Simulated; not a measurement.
Field-gradient calculation of Si₁₈AsN₂₃ (part 1 of 2)

The run: field-gradient calculation of Si₁₈AsN₂₃ (defect cell, 42 atoms in the cell). Method and program: DFT, PBE, plane waves, PAW, no spin polarisation.

The structure derives from an entry of the Crystallography Open Database.

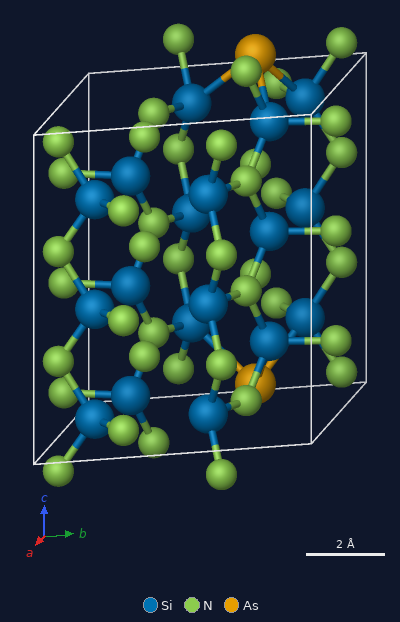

**Figure 1.** The structure (ball-and-stick view of the cell of the calculation, seen slightly off an axis; bonded neighbours outside the cell are drawn too).

### Input
```yaml
crystal:
  lattice:
    - [7.595, 0.0, 0.0]
    - [-3.7975, 6.5774629417, 0.0]
    - [0.0, 0.0, 8.7069]
  atoms:
    - { symbol: Si, position: [0.7687, 0.1744, 0.0833333333] }
    - { symbol: Si, position: [0.7687, 0.1744, 0.4166666667] }
    - { symbol: Si, position: [0.7687, 0.1744, 0.75] }
    - { symbol: Si, position: [0.5943, 0.7687, 0.25] }
    - { symbol: Si, position: [0.5943, 0.7687, 0.5833333333] }
    - { symbol: Si, position: [0.5943, 0.7687, 0.9166666667] }
    - { symbol: Si, position: [0.8256, 0.5943, 0.0833333333] }
    - { symbol: Si, position: [0.8256, 0.5943, 0.4166666667] }
    - { symbol: Si, position: [0.8256, 0.5943, 0.75] }
    - { symbol: Si, position: [0.2313, 0.8256, 0.25] }
    - { symbol: Si, position: [0.2313, 0.8256, 0.5833333333] }
    - { symbol: Si, position: [0.2313, 0.8256, 0.9166666667] }
    - { symbol: Si, position: [0.4057, 0.2313, 0.0833333333] }
    - { symbol: Si, position: [0.4057, 0.2313, 0.4166666667] }
    - { symbol: Si, position: [0.4057, 0.2313, 0.75] }
    - { symbol: Si, position: [0.1744, 0.4057, 0.25] }
    - { symbol: Si, position: [0.1744, 0.4057, 0.5833333333] }
    - { symbol: Si, position: [0.1744, 0.4057, 0.9166666667] }
    - { symbol: "N", position: [0.0297, 0.3295, 0.0883333333] }
    - { symbol: "N", position: [0.0297, 0.3295, 0.4216666667] }
    - { symbol: "N", position: [0.0297, 0.3295, 0.755] }
    - { symbol: "N", position: [0.7002, 0.0297, 0.255] }
    - { symbol: "N", position: [0.7002, 0.0297, 0.5883333333] }
    - { symbol: "N", position: [0.7002, 0.0297, 0.9216666667] }
    - { symbol: "N", position: [0.6705, 0.7002, 0.0883333333] }
    - { symbol: "N", position: [0.6705, 0.7002, 0.4216666667] }
    - { symbol: "N", position: [0.6705, 0.7002, 0.755] }
    - { symbol: "N", position: [0.9703, 0.6705, 0.255] }
    - { symbol: "N", position: [0.9703, 0.6705, 0.5883333333] }
    - { symbol: "N", position: [0.9703, 0.6705, 0.9216666667] }
    - { symbol: "N", position: [0.2998, 0.9703, 0.0883333333] }
    - { symbol: "N", position: [0.2998, 0.9703, 0.4216666667] }
    - { symbol: "N", position: [0.2998, 0.9703, 0.755] }
    - { symbol: "N", position: [0.3295, 0.2998, 0.255] }
    - { symbol: "N", position: [0.3295, 0.2998, 0.5883333333] }
    - { symbol: "N", position: [0.3295, 0.2998, 0.9216666667] }
    - { symbol: As, position: [0.3333333333, 0.6666666667, 0.0781333333] }
    - { symbol: "N", position: [0.3333333333, 0.6666666667, 0.4114666667] }
    - { symbol: "N", position: [0.3333333333, 0.6666666667, 0.7448] }
    - { symbol: "N", position: [0.6666666667, 0.3333333333, 0.2448] }
    - { symbol: "N", position: [0.6666666667, 0.3333333333, 0.5781333333] }
    - { symbol: "N", position: [0.6666666667, 0.3333333333, 0.9114666667] }
kpoints:
  mp_grid: { grid: [4, 4, 3] }
scf:
  occupations: { method: fermi_dirac, width: 0.01 }
  eigensolver: { kind: davidson }
hamiltonian:
  xc: pbe
  pseudopotentials: { kind: paw }
output:
  forces: true
  stress: true
  populations: true
  efg:
    quadrupole_moments_barn: { "N": 0.02044, As: 0.311 }
    contact_densities: true
basis:
  precision: f64
accuracy: low
```

Machine: 1 thread of Arm Neoverse V2, 24 GiB of memory available, shared host.

Command:
```bash
dft run input.yaml --threads 1 --pin off --max-ram 3072MiB --backend cpu --events-out ev --progress --plain --runs-dir out
```

### Output
```
Engine: dft, aarch64-unknown-linux-gnu
Pseudopotentials: kind: paw
Pseudopotential: Si, paw, valence charge 4, recommended cutoff 420 eV (normal), Si.paw
Pseudopotential: N, paw, valence charge 5, recommended cutoff 420 eV (normal), N.paw
Pseudopotential: As, paw, valence charge 15, recommended cutoff 420 eV (normal), As.paw
Functional definition: PBE
  parameter kappa = 0.804
  parameter beta = 0.06672455060314922
  exchange = pbe_x(kappa = kappa, mu = beta*pi^2/3)
  correlation = pbe_c(beta = beta)
Crystal: 42 atoms, lattice volume = 434.960 Å³
Basis set: ecut = 420 eV, 8501 PW (Γ), exchange–correlation on 108×108×120 points (8 copies of the dense FFT grid, shifted against one another)
Bands: 143, of which v1, the nominal top of the filled ones, is band 101 counted from 1 (100 counted from 0)
Symmetry: 3 space group operations
Space group: P3 (ITA 143), of the structure as read, at distance tolerance 7.6e-5 Å
k-points: 10 of 48 (time reversal used)
Non-local potential: Si, projectors of the file, l = 0: 2, l = 1: 2, l = 2: 2
Non-local potential: N, projectors of the file, l = 0: 2, l = 1: 2, l = 2: 1
Non-local potential: As, projectors of the file, l = 0: 2, l = 1: 2, l = 2: 3, l = 3: 1
PAW form: soft (Blöchl's): semilocal exchange-correlation on the pseudo side does not see the compensation charge
PAW one-centre angular grid: Si, 110 points (default); XC on 64 Gauss nodes
PAW one-centre angular grid: N, 110 points (default); XC on 64 Gauss nodes
PAW one-centre angular grid: As, 590 points (default); XC on 64 Gauss nodes
Initial density: superposition of atomic densities (neutral atoms: chi_scale 0, normalization atom), corrected by the library's trained network
Initial wavefunctions: pseudopotential atomic-orbital guess
Functional: x = pbe(κ = 0.804, μ = 0.2195149727645171), c = pbe(β = 0.06672455060314922)
SCF iter   1: F=—  HF=-25143.353198 eV  |F-HF|=—  |Δ(HF+E_count)|=         —  Δρ=8.99e-3  dr2=4.69e-1  ethr=1.77e-3  ⟨swp⟩=13.8  Hψ=7878  notcnv=0
preconditioner: auto → Resta (q_TF=auto, 2.401 Å⁻¹)  ε∞=4.6  [insulator: Δε(μ)=0.901 eV  Ē_g=13.089 eV  σ=0.010 eV  W_gap=1.00  n_scr=108 (ndim 8)  ℏωp=24.7 eV  f_vac=0.038  D(μ)=0.00/eV (n_scr^D=0)  ε∞_Penn≈4.6]
SCF iter   2: F=—  HF=-25143.258756 eV  |F-HF|=—  |Δ(HF+E_count)|=   9.44e-2  Δρ=4.27e-3  dr2=7.37e-2  ethr=2.32e-4  ⟨swp⟩=5.3  Hψ=3383  notcnv=0  defer=1
SCF iter   3: F=—  HF=-25143.247309 eV  |F-HF|=—  |Δ(HF+E_count)|=   1.14e-2  Δρ=2.01e-3  dr2=1.85e-2  ethr=3.65e-5  ⟨swp⟩=7.7  Hψ=3852  notcnv=0  defer=6
SCF iter   4: F=—  HF=-25143.244716 eV  |F-HF|=—  |Δ(HF+E_count)|=   2.59e-3  Δρ=7.20e-4  dr2=2.66e-3  ethr=9.14e-6  ⟨swp⟩=6.0  Hψ=3577  notcnv=0  defer=5
iter 5 solved again at ethr=1.01e-7 eV; its pass at ethr=1.32e-6 eV (dr2=2.04e-4 eV) is discarded
SCF iter   5: F=—  HF=-25143.244498 eV  |F-HF|=—  |Δ(HF+E_count)|=   2.18e-4  Δρ=2.32e-4  dr2=2.06e-4  ethr=1.01e-7  ⟨swp⟩=2.4  Hψ=5548  notcnv=0
SCF iter   6: F=—  HF=-25143.244550 eV  |F-HF|=—  |Δ(HF+E_count)|=   5.22e-5  Δρ=1.05e-4  dr2=7.08e-5  ethr=1.01e-7  ⟨swp⟩=3.0  Hψ=2627  notcnv=0
SCF iter   7: F=—  HF=-25143.244419 eV  |F-HF|=—  |Δ(HF+E_count)|=   1.31e-4  Δρ=5.22e-5  dr2=1.93e-5  ethr=3.50e-8  ⟨swp⟩=3.2  Hψ=2622  notcnv=0
SCF iter   8: F=—  HF=-25143.244425 eV  |F-HF|=—  |Δ(HF+E_count)|=   5.42e-6  Δρ=2.12e-5  dr2=3.54e-6  ethr=9.55e-9  ⟨swp⟩=3.0  Hψ=2596  notcnv=0
SCF iter   9: F=—  HF=-25143.244429 eV  |F-HF|=—  |Δ(HF+E_count)|=   3.83e-6  Δρ=7.30e-6  dr2=4.79e-7  ethr=1.75e-9  ⟨swp⟩=3.0  Hψ=2768  notcnv=0
SCF iter  10: F=—  HF=-25143.244429 eV  |F-HF|=—  |Δ(HF+E_count)|=   6.90e-7  Δρ=5.93e-6  dr2=1.96e-7  ethr=2.37e-10  ⟨swp⟩=3.0  Hψ=3039  notcnv=0
SCF iter  11: F=-25143.244429 eV  HF=-25143.244429 eV  |F-HF|=1.01e-9  |Δ(HF+E_count)|=   6.44e-9  Δρ=1.90e-6  dr2=1.73e-8  ethr=9.69e-11  ⟨swp⟩=3.0  Hψ=2679  notcnv=0
SCF 1 converged in 11 iterations: F = -25143.244429 eV  dr2 = 1.73e-8
  Residual-converged pass: ⟨swp⟩=3.0  Hψ=2682  notcnv=0  max |occ|·‖R‖ = 6.5e-6 eV (tolerance 6.7e-6 eV)  dr2=1.82e-8  dr2_onsite=7.36e-10  max |Δocc| = 0.0e0
  greatest PAW one-centre occupation: 0.999 electrons in one spin orbital (limit 2), on the As atom at site 36 (counted from 0), in its partial waves of l = 2
```

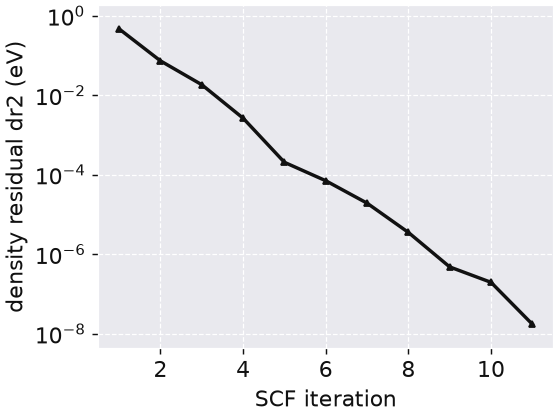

**Figure 2.** Convergence of the self-consistent field: density residual dr2 against the SCF iteration. The residual falls at every step.

```
SCF converged after 11 iterations
Free energy (F): -25143.244429 eV
Harris-Foulkes:  -25143.244429 eV  (|F-HF|=1.01e-9)
Internal energy: -25143.244429 eV  (E = F + TS)
E sigma→0 (E₀):  -25143.244429 eV
Fermi energy:    9.836667 eV
--- Per-component energies (eV) ---
  E_band       = 123.380166
  E_kinetic    = 3998.493152
  E_local      = -8243.155301  (includes V_loc(G=0)·N_el)
  E_nonlocal   = 811.088191
  E_hartree    = 3274.804861
  E_xc         = -2495.060219
  E_vxc        = -2733.603287  (∫ρ·V_xc dr)
  E_paw        = -13998.435446  (= ΣΔE_a)
  E_vpaw       = -259.056895  (= ΣTr[D̂ρ^β])
  E_aug_tail   = 0.002337  (compensation charges beyond the density's cutoff)
  E_ewald      = -8490.982004
  E_smearing   = -0.000000  (= −TS)
  E_closure    = -0.000000  (closes the sum)
  Σ components = -25143.244429   (vs F -25143.244429, Δ=0.00e0)
--- Forces (eV/Å), atoms counted from 1 ---
  atom   1  Si    -1.43668300     1.24878504     1.38789242
  atom   2  Si    -1.27085340     1.36640731     1.49369865
  atom   3  Si    -1.23618259     1.35623022     1.44340949
  atom   4  Si    -0.10244427     0.59574818     3.48716313
  atom   5  Si    -2.03001424    -0.52876739     1.50820405
  atom   6  Si     0.41901092     0.84207712    -1.07538540
  atom   7  Si    -0.36313806    -1.86859650     1.38789242
  atom   8  Si    -0.54791674    -1.78379498     1.49369865
  atom   9  Si    -0.55643853    -1.74868064     1.44340949
  atom  10  Si    -0.46471092    -0.38659343     3.48716313
  atom  11  Si     1.47293311    -1.49366020     1.50820405
  atom  12  Si    -0.93876564    -0.05816446    -1.07538540
  atom  13  Si     1.79982107     0.61981146     1.38789242
  atom  14  Si     1.81877014     0.41738767     1.49369865
  atom  15  Si     1.79262112     0.39245042     1.44340949
  atom  16  Si     0.56715519    -0.20915475     3.48716313
  atom  17  Si     0.55708112     2.02242759     1.50820405
  atom  18  Si     0.51975471    -0.78391266    -1.07538540
  atom  19  N     -2.45497166    -2.51066275    -0.94298370
  atom  20  N     -1.61458849    -1.56330119    -1.06977870
  atom  21  N     -1.66191513    -1.60304098    -1.05171804
  atom  22  N      0.70384739    -1.87426542    -0.94354023
  atom  23  N      0.57219420    -2.14197075    -1.06972890
  atom  24  N      0.78071345    -1.72482655    -1.13203432
  atom  25  N      3.40178355    -0.87073645    -0.94298370
  atom  26  N      2.16115279    -0.61662405    -1.06977870
  atom  27  N      2.21923177    -0.63774023    -1.05171804
  atom  28  N      1.27123778     1.54668243    -0.94354023
  atom  29  N      1.56890398     1.56652009    -1.06972890
  atom  30  N      1.10338688     1.53853096    -1.13203432
  atom  31  N     -0.94681189     3.38139920    -0.94298370
  atom  32  N     -0.54656430     2.17992525    -1.06977870
  atom  33  N     -0.55731664     2.24078121    -1.05171804
  atom  34  N     -1.97508516     0.32758299    -0.94354023
  atom  35  N     -2.14109818     0.57545066    -1.06972890
  atom  36  N     -1.88410034     0.18629559    -1.13203432
  atom  37  As     0.00000000    -0.00000000    -0.08881997
  atom  38  N      0.00000000    -0.00000000    -0.80417283
  atom  39  N      0.00000000    -0.00000000    -1.66677145
  atom  40  N     -0.00000000    -0.00000000    -1.20991977
  atom  41  N     -0.00000000    -0.00000000    -1.20877397
  atom  42  N     -0.00000000    -0.00000000    -1.12710443
  max |Σ_I F_I| component: 3.30e-5 eV/Å
--- Stress (GPa, compression-positive) ---
       19.661553       0.000003      -0.000000
       -0.000003      19.661553      -0.000000
       -0.000000      -0.000000     -20.009962
  P = ⅓ Tr σ = 6.4377 GPa (64.377 kbar)
```

Timing: the run behind this (42 atoms in its input) took 3.2 min on one thread of Arm Neoverse V2. The machine was shared, and the program was a development build.
